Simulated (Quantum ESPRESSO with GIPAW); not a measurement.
# Assigning the 31P lines of P3N5

The values are calculated: DFT, PBEsol, plane-wave PAW (pslibrary 1.0.0 recipes), scalar-relativistic, GIPAW shieldings (Quantum ESPRESSO with GIPAW, a patched development version). Shieldings are without the macroscopic shape term, which is common to all sites.

```xyz
16
Lattice="4.0561 -2.9252 0.0000 4.0561 2.9252 0.0000 -3.9823 0.0000 8.2531" Properties=species:S:1:pos:R:3 pbc="T T T"
P     3.0605   -0.1170    2.0633
P     1.1902   -1.7366    3.6557
P    -0.8009    1.7366    7.7823
P     2.9397    1.7366    4.5974
P     4.9308   -1.7366    0.4708
P     1.0694    0.1170    6.1898
N    -1.9911    0.0000    4.1265
N     4.3907   -0.8277    1.6295
N     0.5097   -0.8291    4.9359
N     0.0000    0.0000    0.0000
N     1.7303   -0.8277    2.4970
N    -0.2608    0.8277    6.6236
N     3.6201    0.8291    3.3171
N     1.6290   -0.8291    7.4437
N     2.3995    0.8277    5.7561
N     2.5009    0.8291    0.8094
```

The cell is a computed entry of the Materials Project; it need not be the form that is stable at ambient conditions. The coordinates shown are those after relaxation (atoms relaxed).

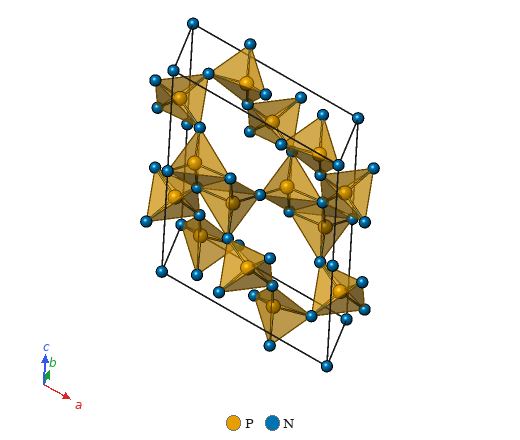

The structure (phosphorus orange, nitrogen blue). Bonds to atoms that aren't drawn are left out. Some periodic images of atoms are drawn too.

The P sites:

| site | atom no. | atoms in cell | site symmetry | surroundings | bonds (Å) |
| --- | --- | --- | --- | --- | --- |
| P(1) | 1 | 2 | 2 | PN4 | 1.57 to 1.67 |
| P(2) | 2 | 4 | 1 | PN4 | 1.55 to 1.71 |

The lines, in order of position:

| line | σ_iso (ppm) | relative area | span (ppm) | skew |
| --- | --- | --- | --- | --- |
| A | 345.1 | 2 | 210.6 | 0.82 |
| B | 332.2 | 1 | 98.2 | -0.71 |

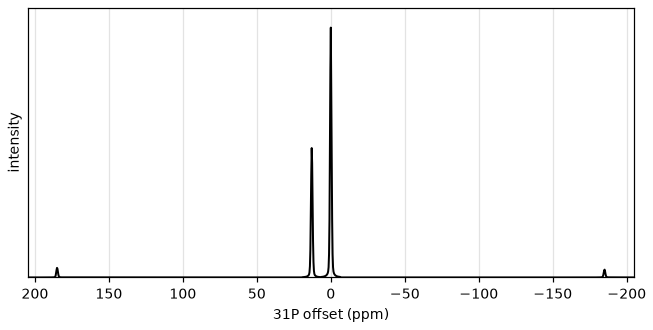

Simulated spectrum: 31P MAS at 60 kHz, 18.8 T (324.3 MHz), lines broadened by 1.2 ppm; the axis counts ppm from the isotropic position of the most shielded site, as −Δσ; rigid lattice, with dipolar and J couplings left out. Lines over 1.5 % of the strongest (ppm: area): 185.0: 0.04, 12.9: 0.53, 0.0: 1.00, -185.0: 0.03.

Assign each line to a crystallographic site.

A: A is P(2) (PN4); B is P(1) (PN4). The areas settle A and B, whose multiplicities are unique.

Measured cost of this study's runs, whether or not they are used above (PBEsol, P3N5, 16 atoms, k-mesh 4×4×3, cutoff 55 Ry), all on 4 MPI ranks of Arm Neoverse V1, shared host:

| program | run | wall time |
| --- | --- | --- |
| Quantum ESPRESSO's pw.x | SCF | 2 min |
| Quantum ESPRESSO's gipaw.x | NMR shieldings | 21 min |

Each time is that of one step. Some steps read the files of earlier runs, which need not all be listed here.

[Banner, clock, file and message-heading lines were taken out of the pw.x and gipaw.x logs.]

[Logs are printed without paths, hosts, clocks, repeated set-up lines and the standing remarks that a program may print on its own settings, such as how far it seeks lower states.]

[Hosts, paths, dates, database ids (printed as entryN), source tags and the programs' standing remarks are cut or masked in the printed files.]

[This study's Quantum ESPRESSO runs used a patched development version (8.0dev).]
